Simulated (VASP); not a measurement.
## Single-point calculation of TiO₂

System: TiO₂ (6 atoms in the cell).
Method: Kohn-Sham DFT of a periodic cell, PBE, VASP PAW PBE potentials, recommended, no spin polarisation (VASP 6.6.1).

The structure derives from a Materials Project entry. It belongs to a series of runs on one base structure; here: grid = ENCUT=520 k=2x2x2 ISMEAR=0 SIGMA=0.05 PREC=Accurate EDIFF=1e-07 LREAL=False ADDGRID=False LASPH=True.

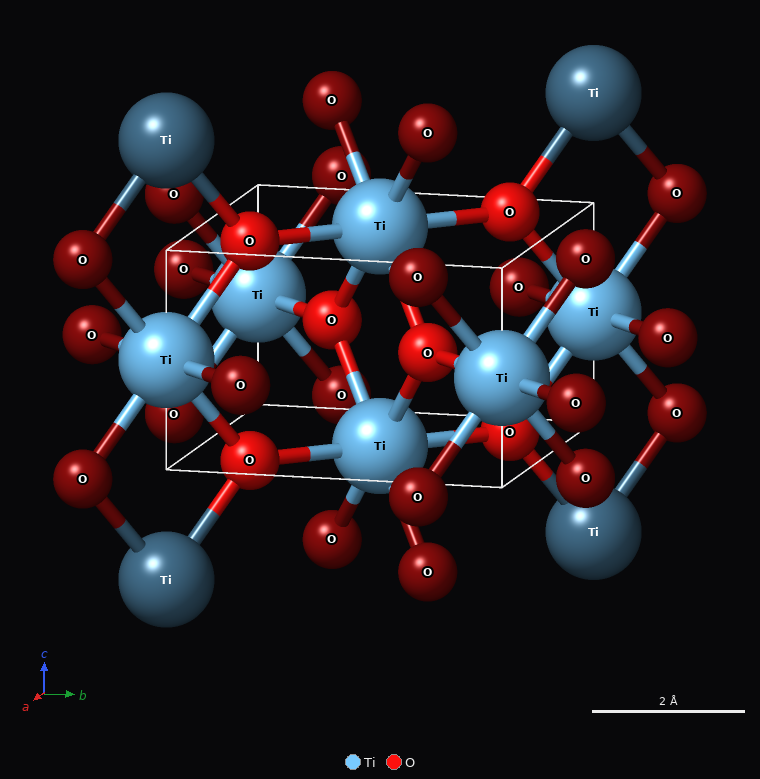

Fig. 1: The structure as given in the input (ball-and-stick view of the cell of the calculation, seen slightly off an axis; neighbours outside the cell are drawn fainter). Near neighbours in the crystal (not all of them lie inside the picture): Ti has 6 O at 1.95 to 1.98 Å; O has 3 Ti at 1.95 to 1.98 Å.

## Key numbers

| quantity | value |
| --- | --- |
| outcome | converged |
| space group (tolerance 0.01 Å) | P4₂/mnm (136) |
| electrons treated | 48 |
| free energy | −53.1571 eV |
| Fermi energy | 5.242 eV |
| gap on the k-point mesh | 1.65 eV |
| pressure | 6.40 GPa |
| largest force (length of the vector) | 0.230 eV/Å |
| hardware | 1 thread of AMD EPYC (Zen 3), 64 GiB of memory available, shared host |
| wall time | 14 s |
| peak memory | 0.14 GiB |

## Notes

Settings chosen away from the usual ones: grid = ENCUT=520 k=2x2x2 ISMEAR=0 SIGMA=0.05 PREC=Accurate EDIFF=1e-07 LREAL=False ADDGRID=False LASPH=True. The settings depart from the standard set-up of this series, which can bear on the numbers.

## INCAR
```
PREC = Accurate
ENCUT = 520
EDIFF = 1E-7
ISMEAR = 0
SIGMA = 0.05
LREAL = False
LASPH = True
NELM = 100
ALGO = Normal
ISIF = 2
LWAVE = False
LCHARG = False
GGA = PE
ADDGRID = False
```

## KPOINTS
```
regular mesh
0
Gamma
  2 2 2
```

## POSCAR
```
TiO2
1.0
    4.5998373239      0.0000000000      0.0000000000
    0.0000000000      4.5998373239      0.0000000000
    0.0000000000      0.0000000000      2.9592135600
Ti O
2 4
Direct
    0.0000000000      0.0000000000      0.5000000000
    0.5000000000      0.5000000000      0.0000000000
    0.3043213200      0.3043213200      0.5000000000
    0.1956786800      0.8043213200      0.0000000000
    0.8043213200      0.1956786800      0.0000000000
    0.6956786800      0.6956786800      0.5000000000
```

Run as:
```bash
cat potpaw_PBE.64/Ti_sv/POTCAR potpaw_PBE.64/O/POTCAR > POTCAR
mpirun -np 1 vasp_std > vasp.out
```

## OSZICAR
```
N       E                     dE             d eps       ncg     rms          rms(c)
DAV:   1     0.675724759073E+03    0.67572E+03   -0.25520E+04   336   0.204E+03
DAV:   2     0.526410310122E+02   -0.62308E+03   -0.60195E+03   360   0.587E+02
DAV:   3    -0.645841483004E+02   -0.11723E+03   -0.11528E+03   524   0.218E+02
DAV:   4    -0.708085840014E+02   -0.62244E+01   -0.62109E+01   452   0.524E+01
DAV:   5    -0.710885643765E+02   -0.27998E+00   -0.27989E+00   464   0.907E+00    0.314E+01
DAV:   6    -0.534171176098E+02    0.17671E+02   -0.11819E+02   392   0.102E+02    0.106E+01
DAV:   7    -0.531841017091E+02    0.23302E+00   -0.13462E+01   428   0.285E+01    0.702E+00
DAV:   8    -0.532576314525E+02   -0.73530E-01   -0.28905E+00   416   0.158E+01    0.334E+00
DAV:   9    -0.531609137659E+02    0.96718E-01   -0.15180E+00   408   0.109E+01    0.156E+00
DAV:  10    -0.531567988947E+02    0.41149E-02   -0.18292E-01   424   0.318E+00    0.292E-01
DAV:  11    -0.531571708540E+02   -0.37196E-03   -0.16495E-02   420   0.886E-01    0.852E-02
DAV:  12    -0.531571244092E+02    0.46445E-04   -0.87302E-04   448   0.211E-01    0.310E-02
DAV:  13    -0.531570995986E+02    0.24811E-04   -0.79973E-05   480   0.573E-02    0.970E-03
DAV:  14    -0.531570997493E+02   -0.15071E-06   -0.62703E-06   384   0.175E-02    0.386E-03
DAV:  15    -0.531571003983E+02   -0.64900E-06   -0.29316E-06   428   0.106E-02    0.262E-03
DAV:  16    -0.531571003033E+02    0.95027E-07   -0.93732E-07   400   0.827E-03
   1 F= -.53157100E+02 E0= -.53157100E+02  d E =-.685078E-20
```

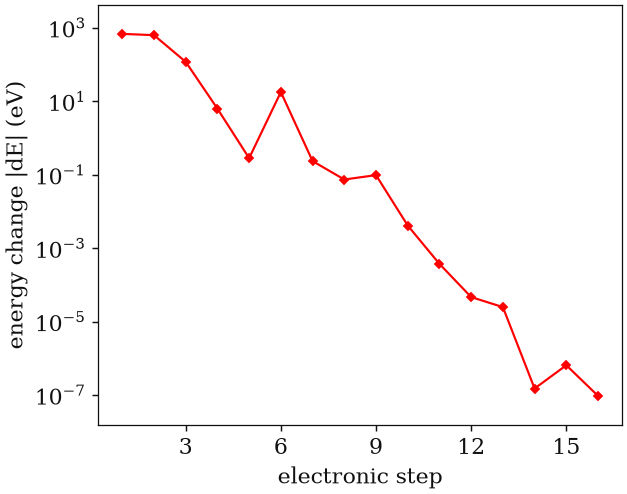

Fig. 2: Convergence of the self-consistent field: energy change |dE| against the electronic step. It takes 16 electronic steps. The density is held fixed in the first few steps, and dE rises again when its update begins.

## Parts of OUTCAR
```
PREC = Accurate
   ENCUT = 520
   EDIFF = 1E-7
   ISMEAR = 0
   LREAL = False
   LASPH = True
   NELM = 100
   ISIF = 2
   GGA = PE

 Found      6 irreducible k-points:

 Following reciprocal coordinates:
            Coordinates               Weight
  0.000000  0.000000  0.000000      1.000000
  0.500000  0.000000  0.000000      2.000000
  0.500000  0.500000  0.000000      1.000000
  0.000000  0.000000  0.500000      1.000000
  0.500000  0.000000  0.500000      2.000000
  0.500000  0.500000  0.500000      1.000000
   k-points           NKPTS =      6   k-points in BZ     NKDIM =      6   number of bands    NBANDS=     28
   number of dos      NEDOS =    301   number of ions     NIONS =      6
   total plane-waves  NPLWV =  31104
   dimension x,y,z NGX =    36 NGY =   36 NGZ =   24
   dimension x,y,z NGXF=    72 NGYF=   72 NGZF=   48
   ions per type =               2   4
   NGX,Y,Z   is equivalent  to a cutoff of  13.01, 13.01, 13.48 a.u.
   NGXF,Y,Z  is equivalent  to a cutoff of  26.02, 26.02, 26.97 a.u.
 SYSTEM =  unknown system
   PREC   = accura    normal or accurate (medium, high low for compatibility)
   ISTART =      0    job   : 0-new  1-cont  2-samecut
   ICHARG =      2    charge: 1-file 2-atom 10-const
   ISPIN  =      1    spin polarized calculation?
   LNONCOLLINEAR =      F non collinear calculations
   LSORBIT =      F    spin-orbit coupling
   LASPH  =      T    aspherical Exc in radial PAW
   ENCUT  =  520.0 eV  38.22 Ry    6.18 a.u.   8.55  8.55  5.50*2*pi/ulx,y,z
   NELM   =    100;   NELMIN=  2; NELMDL= -5     # of ELM steps
   EDIFF  = 0.1E-06   stopping-criterion for ELM
   LREAL  =      F    real-space projection
   EDIFFG = 0.1E-05   stopping-criterion for IOM
   NSW    =      0    number of steps for IOM
   IBRION =     -1    ionic relax: 0-MD 1-quasi-New 2-CG
   NFREE  =      0    steps in history (QN), initial steepest desc. (CG)
   ISIF   =      2    stress and relaxation
   ISYM   =      2    0-nonsym 1-usesym 2-fastsym
   POTIM  = 0.5000    time-step for ionic-motion
   TEBEG  =    0.0;   TEEND  =   0.0 temperature during run
   PSTRESS=    0.0 pullay stress
   NELECT =      48.0000    total number of electrons
   NUPDOWN=      -1.0000    fix difference up-down
   EMIN   =  10.00;   EMAX   =-10.00  energy-range for DOS
   EFERMI =   0.00;   METHOD = LEGACY
   ISMEAR =     0;   SIGMA  =   0.05  broadening in eV -4-tet -1-fermi 0-gaus
   EFERMI_NEDOS =   21; number of points for ismear=-14 and -15
   IALGO  =     38    algorithm
   IMIX   =      4    mixing-type and parameters
     AMIX     =   0.40;   BMIX     =  1.00
     AMIX_MAG =   1.60;   BMIX_MAG =  1.00
  volume/ion in A,a.u.               =      10.44        70.42
  Fermi-wavevector in a.u.,A,eV,Ry     =   1.498309  2.831394 30.544140  2.244931
  Thomas-Fermi vector in A             =   2.610085
   LORBIT       =      0    0 simple, 1 ext, 2 COOP (PROOUT), +10 PAW based schemes
   GGA     = PE    functional components
   LHFCALC =     F    Hartree Fock is set to
   AEXX    =    0.0000 exact exchange contribution
   IVDW    =     0    specifies the selected vdW correction
   LEPSILON=     F    determine dielectric tensor
   LRPA    =     F    only Hartree local field effects (RPA)
 non-spin polarized calculation
 Gauss-broadening in eV      SIGMA  =   0.05
  energy-cutoff  :      520.00
  volume of cell :       62.61
 maximum number of plane-waves:      1720
 NGX is ok and might be reduce to    36
   NGX = 17   NGY = 17   NGZ = 11

 number of electron      48.0000021 magnetization

 Free energy of the ion-electron system (eV)
  ---------------------------------------------------
  ext. energy  EPLUGINS =         0.00000000
  ---------------------------------------------------
  free energy    TOTEN  =       -53.15710030 eV

  energy without entropy =      -53.15710030  energy(sigma->0) =      -53.15710030

 E-fermi :   5.2419     XC(G=0): -11.3911     alpha+bet :-13.7570

 val. band max:        4.9225724015   @ k =   0.0000   0.0000   0.0000
 cond. band min:       6.5734745367   @ k =   0.0000   0.0000   0.0000
 fundamental gap:      1.6509021352
 Fermi energy:         5.2418778416

 k-point     1 :       0.0000    0.0000    0.0000
  band No.  band energies     occupation
      1     -52.2503      2.00000
      2     -52.2337      2.00000
      3     -28.5496      2.00000
      4     -28.5496      2.00000
      5     -28.3887      2.00000
      6     -28.3887      2.00000
      7     -28.3351      2.00000
      8     -28.3024      2.00000
      9     -13.2941      2.00000
     10     -12.1257      2.00000
     11     -11.4034      2.00000
     12     -11.4034      2.00000
     13      -0.8958      2.00000
     14      -0.4902      2.00000
     15      -0.0346      2.00000
     16       1.0444      2.00000
     17       1.0444      2.00000
     18       2.3435      2.00000
     19       2.3435      2.00000
     20       2.9191      2.00000
     21       4.2071      2.00000
     22       4.4647      2.00000
     23       4.4647      2.00000
     24       4.9226      2.00000
     25       6.5735      0.00000
     26       6.8889      0.00000
     27       7.0994      0.00000
     28       7.1964      0.00000

 k-point     2 :       0.5000    0.0000    0.0000
  band No.  band energies     occupation
      1     -52.2420      2.00000
      2     -52.2420      2.00000
      3     -28.5000      2.00000
      4     -28.5000      2.00000
      5     -28.4422      2.00000
      6     -28.4422      2.00000
      7     -28.3187      2.00000
      8     -28.3187      2.00000
      9     -12.5584      2.00000
     10     -12.5584      2.00000
     11     -11.6351      2.00000
     12     -11.6351      2.00000
     13      -0.0399      2.00000
     14      -0.0399      2.00000
     15       1.1062      2.00000
     16       1.1062      2.00000
     17       1.6389      2.00000
     18       1.6389      2.00000
     19       1.8151      2.00000
     20       1.8151      2.00000
     21       3.2459      2.00000
     22       3.2459      2.00000
     23       4.1762      2.00000
     24       4.1762      2.00000
     25       7.2615      0.00000
     26       7.2615      0.00000
     27       7.7371      0.00000
     28       7.7371      0.00000

 k-point     3 :       0.5000    0.5000    0.0000
  band No.  band energies     occupation
      1     -52.2419      2.00000
      2     -52.2419      2.00000
      3     -28.5615      2.00000
      4     -28.5615      2.00000
      5     -28.3814      2.00000
      6     -28.3814      2.00000
      7     -28.3186      2.00000
      8     -28.3186      2.00000
      9     -12.6276      2.00000
     10     -12.6276      2.00000
     11     -11.5349      2.00000
     12     -11.5349      2.00000
     13      -0.6760      2.00000
     14      -0.6760      2.00000
     15       0.9744      2.00000
     16       0.9744      2.00000
     17       2.0539      2.00000
     18       2.0539      2.00000
     19       2.6928      2.00000
     20       2.6928      2.00000
     21       3.5982      2.00000
     22       3.5982      2.00000
     23       3.8343      2.00000
     24       3.8343      2.00000
     25       6.6157      0.00000
     26       6.6157      0.00000
     27       7.2181      0.00000
     28       7.2181      0.00000

 k-point     4 :       0.0000    0.0000    0.5000
  band No.  band energies     occupation
      1     -52.2024      2.00000
      2     -52.2024      2.00000
      3     -28.7563      2.00000
      4     -28.7563      2.00000
      5     -28.4074      2.00000
      6     -28.4074      2.00000
      7     -28.3962      2.00000
      8     -28.3962      2.00000
      9     -11.9076      2.00000
     10     -11.9076      2.00000
     11     -11.8441      2.00000
     12     -11.8441      2.00000
     13       0.3782      2.00000
     14       0.3782      2.00000
     15       1.1626      2.00000
     16       1.1626      2.00000
     17       1.2697      2.00000
     18       1.2697      2.00000
     19       2.1043      2.00000
     20       2.1043      2.00000
     21       2.5253      2.00000
     22       2.5253      2.00000
     23       3.4786      2.00000
     24       3.4786      2.00000
     25       7.6931      0.00000
     26       7.6931      0.00000
     27       7.8785      0.00000
     28       7.8785      0.00000

 k-point     5 :       0.5000    0.0000    0.5000
  band No.  band energies     occupation
      1     -52.2024      2.00000
      2     -52.2024      2.00000
      3     -28.7672      2.00000
      4     -28.7672      2.00000
      5     -28.3992      2.00000
      6     -28.3992      2.00000
      7     -28.3938      2.00000
      8     -28.3938      2.00000
      9     -12.2179      2.00000
     10     -12.2179      2.00000
     11     -11.5072      2.00000
     12     -11.5072      2.00000
     13      -0.1737      2.00000
     14      -0.1737      2.00000
     15       0.8635      2.00000
     16       0.8635      2.00000
     17       1.6166      2.00000
     18       1.6166      2.00000
     19       2.5197      2.00000
     20       2.5197      2.00000
     21       2.8456      2.00000
     22       2.8456      2.00000
     23       3.8828      2.00000
     24       3.8828      2.00000
     25       6.6194      0.00000
     26       6.6194      0.00000
     27       7.8977      0.00000
     28       7.8977      0.00000

 k-point     6 :       0.5000    0.5000    0.5000
  band No.  band energies     occupation
      1     -52.2024      2.00000
      2     -52.2024      2.00000
      3     -28.7556      2.00000
      4     -28.7556      2.00000
      5     -28.4095      2.00000
      6     -28.4095      2.00000
      7     -28.3978      2.00000
      8     -28.3978      2.00000
      9     -12.0002      2.00000
     10     -12.0002      2.00000
     11     -11.7287      2.00000
     12     -11.7287      2.00000
     13       0.1576      2.00000
     14       0.1576      2.00000
     15       0.3147      2.00000
     16       0.3147      2.00000
     17       1.3335      2.00000
     18       1.3335      2.00000
     19       2.1342      2.00000
     20       2.1342      2.00000
     21       3.6116      2.00000
     22       3.6116      2.00000
     23       4.2390      2.00000
     24       4.2390      2.00000
     25       7.3182      0.00000
     26       7.3182      0.00000
     27       7.9244      0.00000
     28       7.9431      0.00000

------------------------ aborting loop because EDIFF is reached ----------------------------------------

  FORCE on cell =-STRESS in cart. coord.  units (eV):
  Direction    XX          YY          ZZ          XY          YZ          ZX
  --------------------------------------------------------------------------------------
  -------------------------------------------------------------------------------------
  Total        2.3316634      2.3316634      2.8417004      0.0000000      0.0000000      0.0000000
  in kB       59.6643872     59.6643872     72.7156039      0.0000000      0.0000000      0.0000000
  external PRESSURE =      64.0147927 kB  Pullay stress =       0.0000000 kB

 VOLUME and BASIS-vectors are now :
 -----------------------------------------------------------------------------
  energy-cutoff  :      520.00
  volume of cell :       62.61
      direct lattice vectors                 reciprocal lattice vectors
     4.599837324  0.000000000  0.000000000     0.217398993  0.000000000  0.000000000
     0.000000000  4.599837324  0.000000000     0.000000000  0.217398993  0.000000000
     0.000000000  0.000000000  2.959213560     0.000000000  0.000000000  0.337927622

 POSITION                                       TOTAL-FORCE (eV/Angst)
 -----------------------------------------------------------------------------------
      0.00000      0.00000      1.47961         0.000000     -0.000000      0.000000
      2.29992      2.29992      0.00000         0.000000     -0.000000      0.000000
      1.39983      1.39983      1.47961        -0.162634     -0.162634     -0.000000
      0.90009      3.69975      0.00000         0.162634     -0.162634     -0.000000
      3.69975      0.90009      0.00000        -0.162634      0.162634      0.000000
      3.20001      3.20001      1.47961         0.162634      0.162634      0.000000
 -----------------------------------------------------------------------------------
    total drift:                                0.000000      0.000000      0.000000

  FREE ENERGIE OF THE ION-ELECTRON SYSTEM (eV)
  ---------------------------------------------------
  free  energy   TOTEN  =       -53.1571003033 eV

  energy  without entropy=      -53.1571003033  energy(sigma->0) =      -53.15710030
```

## CONTCAR
```
TiO2
   1.00000000000000
     4.5998373239000001    0.0000000000000000    0.0000000000000000
     0.0000000000000000    4.5998373239000001    0.0000000000000000
     0.0000000000000000    0.0000000000000000    2.9592135599999998
  Ti              O
     2     4
Direct
     0.0000000000000000    0.0000000000000000    0.5000000000000000
     0.5000000000000000    0.5000000000000000    0.0000000000000000
     0.3043213199999997    0.3043213199999997    0.5000000000000000
     0.1956786800000003    0.8043213199999997    0.0000000000000000
     0.8043213199999997    0.1956786800000003    0.0000000000000000
     0.6956786800000003    0.6956786800000003    0.5000000000000000

  0.00000000E+00  0.00000000E+00  0.00000000E+00
  0.00000000E+00  0.00000000E+00  0.00000000E+00
  0.00000000E+00  0.00000000E+00  0.00000000E+00
  0.00000000E+00  0.00000000E+00  0.00000000E+00
  0.00000000E+00  0.00000000E+00  0.00000000E+00
  0.00000000E+00  0.00000000E+00  0.00000000E+00
```
